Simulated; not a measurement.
**Run report: YCuAs₂, single-point calculation**

The run: single-point calculation of YCuAs₂ (8 atoms in the cell). Method and program: DFT PBE, scalar-relativistic, plane waves, PAW, no spin polarisation.

The structure derives from an entry of the Crystallography Open Database. Figures and captions count atoms from 1; the log counts them from 0 in places.

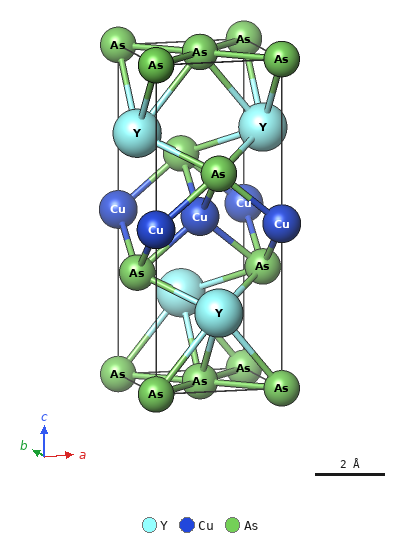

The structure (ball-and-stick view of the cell of the calculation, seen slightly off an axis). An atom can appear more than once, as a periodic image.

### Input
```yaml
crystal:
  lattice:
    - [3.8086307907, 0.0, 0.0]
    - [0.0, 3.8086307907, 0.0]
    - [0.0, 0.0, 9.6792903402]
  atoms:
    - { symbol: "Y", position: [0.5, 0.0, 0.23757] }
    - { symbol: "Y", position: [0.0, 0.5, 0.76243] }
    - { symbol: Cu, position: [0.0, 0.0, 0.5] }
    - { symbol: Cu, position: [0.5, 0.5, 0.5] }
    - { symbol: As, position: [0.0, 0.0, 0.0] }
    - { symbol: As, position: [0.5, 0.5, 0.0] }
    - { symbol: As, position: [0.0, 0.5, 0.33914] }
    - { symbol: As, position: [0.5, 0.0, 0.66086] }
basis:
  ecutwfc: 420
  fft_grid_basis: typed
kpoints:
  mp_grid: { grid: [10, 10, 4] }
hamiltonian:
  xc: pbe
  pseudopotentials: { kind: paw }
scf:
  occupations: { method: gaussian, width: 0.05 }
output:
  forces: true
  stress: true
  eigenvalues: true
  bader: true
  write_density: true
  volumetric_format: npy
  elf: true
```

Machine: 2 threads of Arm Neoverse N1, 98 GiB of memory available, shared host.

Run as:
```bash
dft run input.yaml --threads 2 --pin off --max-ram 4096MiB --backend cpu --events-out ev --progress --plain --runs-dir out
```

### The program's output
```
Engine: dft, aarch64-unknown-linux-gnu
Pseudopotentials: kind: paw
Pseudopotential: Y, paw, valence charge 11, recommended cutoff 420 eV (normal), Y.paw
Pseudopotential: Cu, paw, valence charge 19, recommended cutoff 420 eV (normal), Cu.paw
Pseudopotential: As, paw, valence charge 15, recommended cutoff 420 eV (normal), As.paw
Functional definition: PBE
  parameter kappa = 0.804
  parameter beta = 0.06672455060314922
  exchange = pbe_x(kappa = kappa, mu = beta*pi^2/3)
  correlation = pbe_c(beta = beta)
Crystal: 8 atoms, lattice volume = 140.405 Å³
Basis set: ecut = 420 eV, 2761 PW (Γ), exchange–correlation on 54×54×144 points (8 copies of the dense FFT grid, shifted against one another)
Bands: 72, of which v1, the nominal top of the filled ones, is band 60 counted from 1 (59 counted from 0)
Symmetry: 16 space group operations
Space group: P4/nmm (ITA 129), of the structure as read, at distance tolerance 5.2e-5 Å
k-points: 63 of 400
Non-local potential: Y, projectors of the file, l = 0: 3, l = 1: 2, l = 2: 2, l = 3: 1
Non-local potential: Cu, projectors of the file, l = 0: 3, l = 1: 2, l = 2: 3, l = 3: 1
Non-local potential: As, projectors of the file, l = 0: 2, l = 1: 2, l = 2: 3, l = 3: 1
PAW form: soft (Blöchl's): semilocal exchange-correlation on the pseudo side does not see the compensation charge
PAW one-centre angular grid: Y, 590 points (default); XC on 64 Gauss nodes
PAW one-centre angular grid: Cu, 590 points (default); XC on 64 Gauss nodes
PAW one-centre angular grid: As, 590 points (default); XC on 64 Gauss nodes
Initial density: superposition of atomic densities (neutral atoms: chi_scale 0, normalization atom), corrected by the library's trained network
Initial wavefunctions: pseudopotential atomic-orbital guess
Functional: x = pbe(κ = 0.804, μ = 0.2195149727645171), c = pbe(β = 0.06672455060314922)
SCF iter   1: F=—  HF=-40378.593728 eV  |F-HF|=—  |Δ(HF+E_count)|=         —  Δρ=2.45e-3  dr2=3.24e-2  ethr=1.77e-3  ⟨swp⟩=5.9  Hψ=14900  notcnv=0  defer=19
preconditioner: auto → Kerker (q_TF=auto, 2.658 Å⁻¹)  [metal: Δε(μ)=0.001 eV  Ē_g=11.487 eV  σ=0.050 eV  W_gap=0.02  n_scr=48 (ndim 8)  ℏωp=24.3 eV  f_vac=0.000  D(μ)=2.34/eV (n_scr^D=8)]
SCF iter   2: F=—  HF=-40378.595345 eV  |F-HF|=—  |Δ(HF+E_count)|=   1.62e-3  Δρ=1.42e-3  dr2=1.61e-2  ethr=2.70e-5  ⟨swp⟩=2.0  Hψ=6443  notcnv=0  defer=98
SCF iter   3: F=—  HF=-40378.595205 eV  |F-HF|=—  |Δ(HF+E_count)|=   1.40e-4  Δρ=1.58e-3  dr2=6.84e-3  ethr=1.35e-5  ⟨swp⟩=2.0  Hψ=5082  notcnv=0  defer=98
SCF iter   4: F=—  HF=-40378.594361 eV  |F-HF|=—  |Δ(HF+E_count)|=   8.44e-4  Δρ=3.54e-4  dr2=5.35e-4  ethr=5.70e-6  ⟨swp⟩=2.0  Hψ=5095  notcnv=0  defer=98
SCF iter   5: F=—  HF=-40378.594400 eV  |F-HF|=—  |Δ(HF+E_count)|=   3.88e-5  Δρ=1.16e-4  dr2=5.81e-5  ethr=4.45e-7  ⟨swp⟩=1.9  Hψ=4551  notcnv=0  defer=98
SCF iter   6: F=—  HF=-40378.594395 eV  |F-HF|=—  |Δ(HF+E_count)|=   4.80e-6  Δρ=6.54e-5  dr2=1.06e-5  ethr=4.84e-8  ⟨swp⟩=2.0  Hψ=6969  notcnv=0  defer=99
SCF iter   7: F=—  HF=-40378.594393 eV  |F-HF|=—  |Δ(HF+E_count)|=   1.80e-6  Δρ=2.77e-5  dr2=1.79e-6  ethr=8.87e-9  ⟨swp⟩=2.0  Hψ=5921  notcnv=0  defer=100
SCF iter   8: F=—  HF=-40378.594393 eV  |F-HF|=—  |Δ(HF+E_count)|=   1.24e-7  Δρ=7.06e-6  dr2=1.27e-7  ethr=1.49e-9  ⟨swp⟩=2.0  Hψ=6042  notcnv=0  defer=100
SCF iter   9: F=-40378.594393 eV  HF=-40378.594393 eV  |F-HF|=1.61e-8  |Δ(HF+E_count)|=   1.18e-8  Δρ=2.20e-6  dr2=9.74e-9  ethr=8.33e-11  ⟨swp⟩=8.3  Hψ=18165  notcnv=0
SCF 1 converged in 9 iterations: F = -40378.594393 eV  dr2 = 9.74e-9
  greatest PAW one-centre occupation: 1.000 electrons in one spin orbital (limit 2), on the Cu atom at site 3 (counted from 0), in its partial waves of l = 0
```

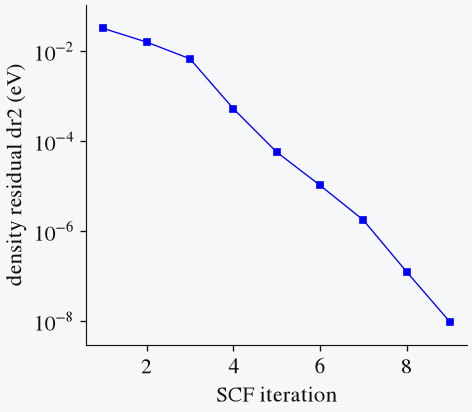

Convergence of the self-consistent field: density residual dr2 against the SCF iteration. The residual falls at every step.

```
SCF converged after 9 iterations
Free energy (F): -40378.594393 eV
Harris-Foulkes:  -40378.594393 eV  (|F-HF|=1.61e-8)
Internal energy: -40378.591442 eV  (E = F + TS)
E sigma→0 (E₀):  -40378.592918 eV
Entropy (-TS):   -0.002951 eV (-0.369 meV/atom)
Fermi energy:    14.113740 eV
--- Per-component energies (eV) ---
  E_band       = -1661.147168
  E_kinetic    = 1638.584832
  E_local      = -19680.500561  (includes V_loc(G=0)·N_el)
  E_nonlocal   = -1797.980600
  E_hartree    = 9613.747392
  E_xc         = -852.144431
  E_vxc        = -959.417838  (∫ρ·V_xc dr)
  E_paw        = -16321.520338  (= ΣΔE_a)
  E_vpaw       = -89.326513  (= ΣTr[D̂ρ^β])
  E_aug_tail   = 0.000614  (compensation charges beyond the density's cutoff)
  E_ewald      = -12978.778350
  E_smearing   = -0.002951  (= −TS)
  E_closure    = -0.000000  (closes the sum)
  Σ components = -40378.594393   (vs F -40378.594393, Δ=0.00e0)
--- Forces (eV/Å), atoms counted from 1 ---
  atom   1  Y     -0.00000000     0.00000000    -0.11272621
  atom   2  Y      0.00000000     0.00000000     0.11272621
  atom   3  Cu    -0.00000000     0.00000000    -0.00000000
  atom   4  Cu    -0.00000000     0.00000000     0.00000000
  atom   5  As     0.00000000     0.00000000     0.00000000
  atom   6  As    -0.00000000     0.00000000    -0.00000000
  atom   7  As     0.00000000     0.00000000    -0.14759421
  atom   8  As    -0.00000000     0.00000000     0.14759421
  max |Σ_I F_I| component: 6.51e-19 eV/Å
--- Stress (GPa, compression-positive) ---
        8.930979      -0.000000       0.000000
       -0.000000       8.930979      -0.000000
        0.000000      -0.000000       6.979452
  P = ⅓ Tr σ = 8.2805 GPa (82.805 kbar)
--- Band table (eV; the first three rows and the last of 63) ---
  k-point 0: bands = ["-98.7125", "-98.7082", "-56.1380", "-56.1326", "-56.0804", "-56.0804", "-56.0525", "-56.0525", "-28.0418", "-28.0412", "-21.5620", "-21.5178", "-21.4535", "-21.4099", "-21.3735", "-21.3735", "-21.3449", "-21.3441", "-21.3441", "-21.2887", "-21.0870", "-21.0870", "-21.0866", "-21.0866", "-21.0835", "-21.0834", "-21.0737", "-21.0734", "-21.0698", "-21.0692", "-8.2449", "-8.1948", "-8.0376", "-8.0376", "-8.0348", "-8.0348", "0.4254", "1.8763", "2.7027", "7.2459", "8.3334", "8.8004", "9.8343", "9.8343", "10.2353", "10.4547", "10.4698", "10.4698", "10.9975", "10.9975", "11.0084", "11.2255", "11.7435", "12.1622", "12.3638", "12.3638", "12.7753", "12.9581", "14.5536", "14.6985", "14.6985", "16.8016", "16.9639", "17.0093", "17.0093", "17.0672", "17.4245", "17.4688", "18.1606", "18.5271", "19.2857", "19.2857"]
  k-point 1: bands = ["-98.7125", "-98.7082", "-56.1380", "-56.1326", "-56.0804", "-56.0804", "-56.0525", "-56.0525", "-28.0417", "-28.0413", "-21.5620", "-21.5178", "-21.4535", "-21.4099", "-21.3735", "-21.3735", "-21.3449", "-21.3441", "-21.3441", "-21.2887", "-21.0870", "-21.0870", "-21.0866", "-21.0866", "-21.0835", "-21.0834", "-21.0737", "-21.0734", "-21.0698", "-21.0692", "-8.2408", "-8.1990", "-8.0376", "-8.0376", "-8.0348", "-8.0348", "0.4484", "1.7821", "2.7888", "7.2467", "8.0656", "9.1507", "9.8263", "9.8263", "10.2353", "10.3615", "10.4884", "10.4884", "10.9746", "10.9963", "10.9963", "11.3722", "11.7435", "12.1622", "12.3388", "12.3388", "12.7091", "12.9072", "14.4229", "14.7241", "14.7241", "16.5522", "16.9643", "17.0632", "17.0632", "17.4067", "17.4871", "17.4940", "17.6709", "19.0926", "19.1374", "19.1374"]
  k-point 2: bands = ["-98.7125", "-98.7082", "-56.1380", "-56.1326", "-56.0804", "-56.0804", "-56.0525", "-56.0525", "-28.0417", "-28.0413", "-21.5620", "-21.5178", "-21.4535", "-21.4099", "-21.3735", "-21.3735", "-21.3449", "-21.3441", "-21.3441", "-21.2887", "-21.0870", "-21.0870", "-21.0866", "-21.0866", "-21.0835", "-21.0834", "-21.0737", "-21.0734", "-21.0698", "-21.0692", "-8.2356", "-8.2043", "-8.0376", "-8.0376", "-8.0348", "-8.0348", "0.4731", "1.6984", "2.8632", "7.2476", "7.9062", "9.4209", "9.8186", "9.8186", "10.2353", "10.2469", "10.5070", "10.5070", "10.9432", "10.9949", "10.9949", "11.5743", "11.7436", "12.1622", "12.3139", "12.3139", "12.4064", "13.0609", "14.2673", "14.7495", "14.7495", "16.5398", "16.8812", "17.1228", "17.1228", "17.1546", "17.3949", "17.4995", "18.2153", "18.9911", "18.9911", "19.1865"]
  k-point 62: bands = ["-98.7103", "-98.7103", "-56.1352", "-56.1352", "-56.0833", "-56.0833", "-56.0501", "-56.0501", "-28.0183", "-28.0183", "-21.4983", "-21.4983", "-21.4818", "-21.4818", "-21.3771", "-21.3771", "-21.3413", "-21.3413", "-21.3053", "-21.3053", "-21.0882", "-21.0882", "-21.0870", "-21.0870", "-21.0820", "-21.0820", "-21.0735", "-21.0735", "-21.0652", "-21.0652", "-8.2285", "-8.2285", "-8.2234", "-8.2234", "-8.1373", "-8.1373", "3.2275", "3.2275", "3.7400", "3.7400", "7.9008", "7.9008", "8.2965", "8.2965", "10.3532", "10.3532", "10.3687", "10.3687", "10.5960", "10.5960", "11.2509", "11.2509", "11.4316", "11.4316", "11.4341", "11.4341", "11.8946", "11.8946", "12.5340", "12.5340", "16.0402", "16.0402", "17.9729", "17.9729", "18.2606", "18.2606", "19.0123", "19.0123", "19.2012", "19.2012", "20.4442", "20.4442"]
--- Bader charges: 8 sites ---
  site symbol  charge [e]  shift [e]
     0      Y      1.6088     0.0000
     1      Y      1.6088     0.0000
     2     Cu      0.0347     0.0043
     3     Cu      0.0348     0.0043
     4     As     -0.6021     0.0000
     5     As     -0.6021     0.0000
     6     As     -1.0414     0.0043
     7     As     -1.0414     0.0043
  estimated error of the sums over rays = 5.3e-4 e
```

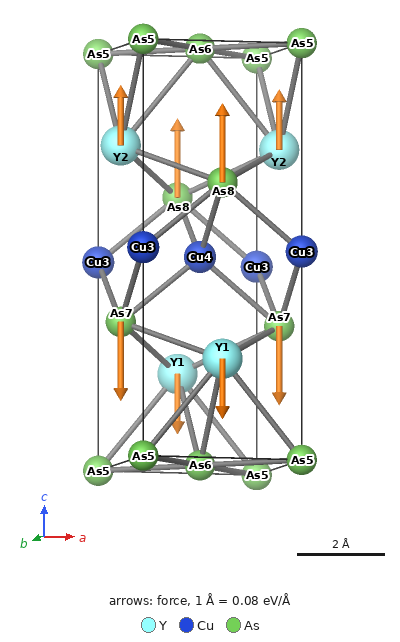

Forces on the atoms as orange arrows (ball-and-stick view of the cell of the calculation, seen at an oblique angle; atoms are numbered from 1 in the order of the input). The largest act on As7, As8 (0.15 eV/Å); Y1, Y2 (0.11 eV/Å). The geometry is not a stationary point of this energy.

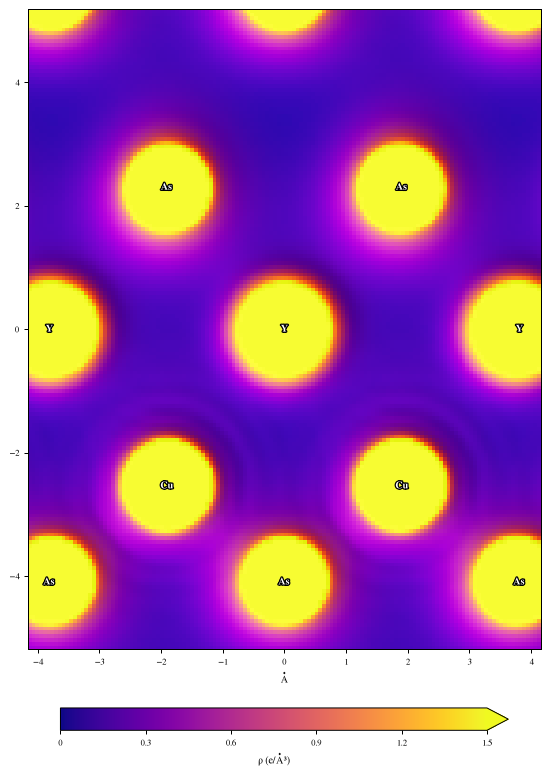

Valence pseudo-density on the (010) plane of the conventional cell. The section cuts through Y, Cu and As sites. Cu–As (2.46 Å): ρ at the midpoint is about 0.4 e/Å³. Y–As (2.99 Å): ρ at the midpoint is about 0.21 e/Å³. Away from the nuclei the density in this plane falls to 0.05 e/Å³ at its lowest. The fields are those of the smooth PAW valence density.

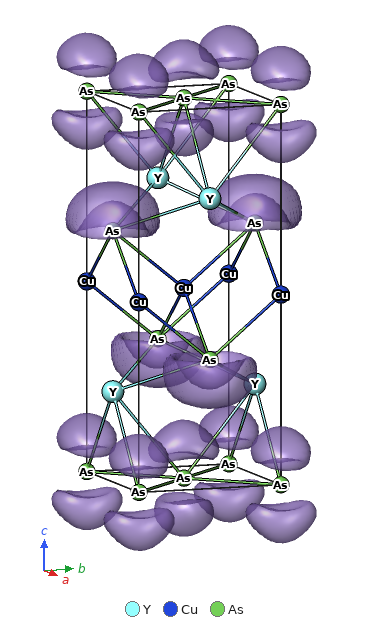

Isosurface of the ELF at 0.65 (purple), seen slightly off an axis. Core shells and regions of very low density are left out. Sticks mark near contacts. The outline is the cell set on symmetry axes. Values along the shortest contacts: Cu–As (2.46 Å): the ELF is about 0.40 at the midpoint. As–As (2.69 Å): the ELF is about 0.50 at the midpoint.

### Key numbers

- outcome: converged
- space group (tolerance 0.01 Å): P4/nmm (129)
- electrons treated: 120
- free energy: −40378.5944 eV
- Fermi energy: 14.114 eV
- gap on the k-point mesh: none (metallic)
- pressure: 8.28 GPa
- largest force (length of the vector): 0.148 eV/Å
- wall time: 84 s (CPU time 2.8 min)
- peak memory: 0.75 GiB

### Notes

The cell is under a pressure of 8.3 GPa at this level, so it is not at its equilibrium volume.
